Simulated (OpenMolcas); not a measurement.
# Ni³⁺ among point charges: CASSCF levels and susceptibility

Aim: the splitting of the states of Ni³⁺ in the field of 5 point charges, its lowest levels with spin-orbit coupling and its magnetic susceptibility.

Method: state-averaged CASSCF, spin-orbit coupling by RASSI with atomic mean-field integrals. Code: OpenMolcas 26.06.

1 further run of the same task is left out (set aside as unsound or not needed).

## 1. What is computed

* Species: Ni³⁺ (nickel, Z = 28, 25 electrons)
* Basis: ANO-RCC-VTZP [6s5p3d2f1g], 59 functions
* Scalar Hamiltonian: DKH2, point nucleus
* Inactive shells: 1s 2s 2p 3s 3p
* Active space: 7 electrons in 5 orbitals (3d)
* Some configurations of this space: 3d⁷
* Orbitals: optimised for each spin and parity, averaged over all roots

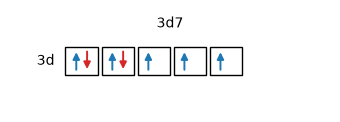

Outer shells as boxes.

The ion sits among 5 point charges of -2.5 e arranged as a square pyramid (C4v), 1.87 Å from the ion, with the axial distance 1.720 Å.

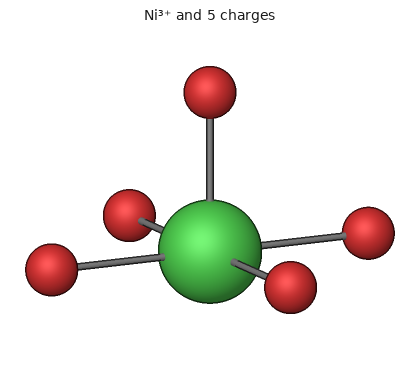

The ion and the point charges (red).

The work runs as a chain of OpenMolcas steps in one folder; each step below is one input file. Labels, J, g values, rates, χT and fits are worked out afterwards by a script from the matrices that RASSI stores.

## 2. GATEWAY and SEWARD: basis and integrals

a.inp

```
&GATEWAY
Coord
1

Ni 0.0 0.0 0.0
Basis=ANO-RCC-VTZP
Group=NoSym
NoMove
AngMom=0.0 0.0 0.0
AMFI
XField
5 Angstrom 0
1.870000 0.000000 0.000000 -2.500000
0.000000 1.870000 0.000000 -2.500000
-1.870000 0.000000 0.000000 -2.500000
0.000000 -1.870000 0.000000 -2.500000
0.000000 0.000000 1.720400 -2.500000
&SEWARD
```

The run is started by

```console
$ OMP_NUM_THREADS=1 MOLCAS_MEM=1689 MOLCAS_PROJECT=a pymolcas a.inp > a.log
```

What it wrote:

```text
Basis set label: NI.ANO-RCC...6S5P3D2F1G.

      Electronic valence basis set:
      ------------------
      Associated Effective Charge  28.000000 au
      Associated Actual Charge     28.000000 au
      Nuclear Model: Point charge

      Shell  nPrim  nBasis  Cartesian Spherical Contaminant
         s      21       6        X
         p      15       5        X
         d      10       3                 X
         f       6       2                 X
         g       4       1                 X
                  Relativistic Douglas-Kroll-Hess integrals:
                    - DKH order of Hamiltonian: 2
                    - DKH order of Properties : 0
                  Atomic mean-field integrals
```

## 3. CASSCF: quartets, 10 roots

a.inp

```
&RASSCF
FileOrb=start.orb
Symmetry=1
Spin=4
nActEl=7 0 0
Inactive=9
Ras2=5
CIRoot=10 10 1
SDav=10
CIMx=300
Iter=120 100
PrWF=0.3
OrbListing=Nothing
MaxOrb=0
>>> COPY $Project.JobIph JOB001
```

The run is started by

```console
$ OMP_NUM_THREADS=1 MOLCAS_MEM=1689 MOLCAS_PROJECT=a pymolcas a.inp > a.log
```

start.orb holds the contracted functions of the basis, ordered by shell, or the orbitals of the step before.

What it wrote:

```text
Wave function specifications:
      -----------------------------

      Number of closed shell electrons          18
      Number of electrons in active shells       7
      Max number of holes in RAS1 space          0
      Max nr of electrons in RAS3 space          0
      Number of inactive orbitals                9
      Number of active orbitals                  5
      Number of secondary orbitals              45
      Spin quantum number                      1.5
      State symmetry                             1
Orbital specifications:
      -----------------------

      Symmetry species                           1
                                                 a
      Frozen orbitals                            0
      Inactive orbitals                          9
      Active orbitals                            5
      RAS1 orbitals                              0
      RAS2 orbitals                              5
      RAS3 orbitals                              0
      Secondary orbitals                        45
      Deleted orbitals                           0
      Number of basis functions                 59
      Number of CSFs                            10
      Number of root(s) required                10
      Iter CI   SX   CI       RASSCF       Energy    max ROT     max BLB   max BLB  Level Ln srch  Step   QN
          iter iter root      energy       change     param      element    value   shift minimum  type update
 Nr of preliminary CI iterations:   1
      Total energies have been shifted. Add                -1000.00 au
        1   1   14    0  -527.34123086    0.00E+00   1.74E-01*  14  31 1  7.03E-01*  0.09   0.00    SX    NO
        2   1   15    0  -527.74332123   -4.02E-01*  4.82E-02    9  23 1  3.87E-01*  0.57   0.00    SX    NO
        3   1   15    0  -527.81483079   -7.15E-02*  3.32E-02    7  21 1 -1.58E-01*  0.33   0.00    SX    NO
        4   1   15    0  -527.82895252   -1.41E-02*  2.35E-02    9  23 1  9.83E-02*  0.46   0.00    SX    NO
        5   1   14    0  -527.83411875   -5.17E-03* -6.47E-03    7  21 1 -5.71E-02*  0.38   0.66    QN   YES
        6   1   13    0  -527.83643002   -2.31E-03*  1.09E-02   12  20 1  7.11E-03*  0.40   1.11    QN   YES
        7   1   12    0  -527.83674288   -3.13E-04* -6.22E-02   12  15 1 -4.95E-03*  0.40   2.50    QN   YES
        8   1   13    0  -527.83787893   -1.14E-03* -2.10E-01*  12  16 1 -1.32E-02*  0.38   2.46    QN   YES
        9   1   14    0  -527.83692386    9.55E-04*  2.81E-02   12  20 1 -4.45E-02*  0.25   0.52    SX   YES
       10   1   14    0  -527.84165981   -4.74E-03*  6.02E-02   12  20 1 -2.38E-02*  0.26   1.71    QN   YES
       11   1   14    0  -527.84402883   -2.37E-03* -3.09E-02    7  21 1  2.27E-02*  0.24   1.67    QN   YES
       12   1   13    0  -527.84509868   -1.07E-03* -1.06E-02    9  23 1  1.49E-02*  0.23   1.34    QN   YES
       13   1   13    0  -527.84529866   -2.00E-04* -7.06E-03    9  23 1  4.38E-03*  0.22   1.22    QN   YES
       14   1   12    0  -527.84531837   -1.97E-05*  2.64E-03   12  15 1 -6.55E-04*  0.22   0.95    QN   YES
       15   1   10    0  -527.84531997   -1.60E-06*  1.01E-03    8  22 1 -3.45E-04*  0.22   0.73    QN   YES
       16   1    6    0  -527.84532027   -3.08E-07* -2.06E-05   12  17 1 -1.03E-05   0.22   1.01    QN   YES
       17   1    5    0  -527.84532027   -3.41E-10   1.96E-06   12  17 1 -2.92E-06   0.22   1.26    QN   YES
      Convergence after 17 iterations
       18   1    5    0  -527.84532027   -2.07E-11   1.96E-06   12  17 1 -1.71E-07   0.22   1.26    QN   YES
      Natural orbitals and occupation numbers for root  1
      sym 1:   1.151770   1.151770   1.848230   1.848230   1.000000
      Natural orbitals and occupation numbers for root  2
      sym 1:   1.848230   1.151770   1.848230   1.000000   1.151770
      Natural orbitals and occupation numbers for root  3
      sym 1:   1.071986   1.928014   1.000000   1.928014   1.071986
::    RASSCF root number  1 Total energy:  -1527.89015699
::    RASSCF root number  2 Total energy:  -1527.89015699
::    RASSCF root number  3 Total energy:  -1527.88620709
::    RASSCF root number  4 Total energy:  -1527.88205699
::    RASSCF root number  5 Total energy:  -1527.86758274
::    RASSCF root number  6 Total energy:  -1527.85940157
::    RASSCF root number  7 Total energy:  -1527.85940157
::    RASSCF root number  8 Total energy:  -1527.79374044
::    RASSCF root number  9 Total energy:  -1527.79374044
::    RASSCF root number 10 Total energy:  -1527.73075793
```

## 4. Reference wave functions, doublets, 40 roots

a.inp

```
&RASSCF
FileOrb=start.orb
Symmetry=1
Spin=2
nActEl=7 0 0
Inactive=9
Ras2=5
CIRoot=40 40 1
SDav=40
CIMx=300
Iter=120 100
PrWF=0.3
OrbListing=Nothing
MaxOrb=0
>>> COPY $Project.JobIph JOB002
```

The run is started by

```console
$ OMP_NUM_THREADS=1 MOLCAS_MEM=1689 MOLCAS_PROJECT=a pymolcas a.inp > a.log
```

What it wrote:

```text
Wave function specifications:
      -----------------------------

      Number of closed shell electrons          18
      Number of electrons in active shells       7
      Max number of holes in RAS1 space          0
      Max nr of electrons in RAS3 space          0
      Number of inactive orbitals                9
      Number of active orbitals                  5
      Number of secondary orbitals              45
      Spin quantum number                      0.5
      State symmetry                             1
Orbital specifications:
      -----------------------

      Symmetry species                           1
                                                 a
      Frozen orbitals                            0
      Inactive orbitals                          9
      Active orbitals                            5
      RAS1 orbitals                              0
      RAS2 orbitals                              5
      RAS3 orbitals                              0
      Secondary orbitals                        45
      Deleted orbitals                           0
      Number of basis functions                 59
      Number of CSFs                            40
      Number of root(s) required                40
      Iter CI   SX   CI       RASSCF       Energy    max ROT     max BLB   max BLB  Level Ln srch  Step   QN
          iter iter root      energy       change     param      element    value   shift minimum  type update
 Nr of preliminary CI iterations:   1
      Total energies have been shifted. Add                -1000.00 au
        1   1   15    0  -527.70865022    0.00E+00   8.25E-03   11  28 1 -1.33E-02*  0.21   0.00    SX    NO
        2   1   15    0  -527.70887540   -2.25E-04*  1.79E-02    7  23 1 -1.53E-02*  0.19   0.00    SX    NO
        3   1   15    0  -527.70884213    3.33E-05*  1.45E-02    7  23 1  1.74E-02*  0.22   0.00    SX    NO
        4   1   16    0  -527.70877302    6.91E-05*  2.09E-02    7  23 1 -1.92E-02*  0.19   0.00    SX    NO
        5   1   16    0  -527.70865481    1.18E-04*  1.45E-02    7  23 1  2.35E-02*  0.22   0.46    SX   YES
        6   1   14    0  -527.70900753   -3.53E-04*  4.97E-03    7  23 1 -9.90E-03*  0.20   0.70    QN   YES
        7   1   11    0  -527.70908860   -8.11E-05* -2.80E-04   11  28 1 -1.45E-04*  0.21   1.00    QN   YES
        8   1   10    0  -527.70908876   -1.62E-07* -3.87E-04   11  28 1 -8.53E-05   0.21   2.38    LS   YES
        9   1    9    0  -527.70908885   -8.23E-08*  4.90E-05    9  22 1  7.71E-05   0.21   1.00    QN   YES
       10   1    7    0  -527.70908885   -5.64E-09   1.16E-05    8  21 1  9.69E-06   0.21   1.12    QN   YES
      Convergence after 10 iterations
       11   1    7    0  -527.70908885   -1.86E-10   1.16E-05   12  20 1  1.49E-06   0.21   1.12    QN   YES
      Natural orbitals and occupation numbers for root  1
      sym 1:   1.768171   1.887257   1.086810   1.887257   0.370504
      Natural orbitals and occupation numbers for root  2
      sym 1:   1.628475   1.253595   1.658685   1.737791   0.721454
      Natural orbitals and occupation numbers for root  3
      sym 1:   1.737791   1.628475   0.721454   1.253595   1.658685
::    RASSCF root number  1 Total energy:  -1527.79908856
::    RASSCF root number  2 Total energy:  -1527.79802546
::    RASSCF root number  3 Total energy:  -1527.79802545
::    RASSCF root number  4 Total energy:  -1527.79289555
::    RASSCF root number  5 Total energy:  -1527.79047398
::    RASSCF root number  6 Total energy:  -1527.79047398
::    RASSCF root number  7 Total energy:  -1527.78330013
::    RASSCF root number  8 Total energy:  -1527.77944883
::    RASSCF root number  9 Total energy:  -1527.77384987
::    RASSCF root number 10 Total energy:  -1527.77360566
::    RASSCF root number 11 Total energy:  -1527.77274909
::    RASSCF root number 12 Total energy:  -1527.77274909
::    RASSCF root number 13 Total energy:  -1527.76536420
::    RASSCF root number 14 Total energy:  -1527.76536419
::    RASSCF root number 15 Total energy:  -1527.75581602
::    RASSCF root number 16 Total energy:  -1527.75272039
::    RASSCF root number 17 Total energy:  -1527.75048186
::    RASSCF root number 18 Total energy:  -1527.75048186
::    RASSCF root number 19 Total energy:  -1527.73964701
::    RASSCF root number 20 Total energy:  -1527.73964700
::    RASSCF root number 21 Total energy:  -1527.73707553
::    RASSCF root number 22 Total energy:  -1527.73548185
::    RASSCF root number 23 Total energy:  -1527.73506073
::    RASSCF root number 24 Total energy:  -1527.72861308
::    RASSCF root number 25 Total energy:  -1527.72498328
::    RASSCF root number 26 Total energy:  -1527.72498327
::    RASSCF root number 27 Total energy:  -1527.71846935
::    RASSCF root number 28 Total energy:  -1527.70593716
::    RASSCF root number 29 Total energy:  -1527.66852683
::    RASSCF root number 30 Total energy:  -1527.66852683
```

[end of part 1 of 2]

Timing: the OpenMolcas run behind this took 11 s (wall time) on one thread of Arm Neoverse V2. The host was shared with other jobs, which can slow a run.
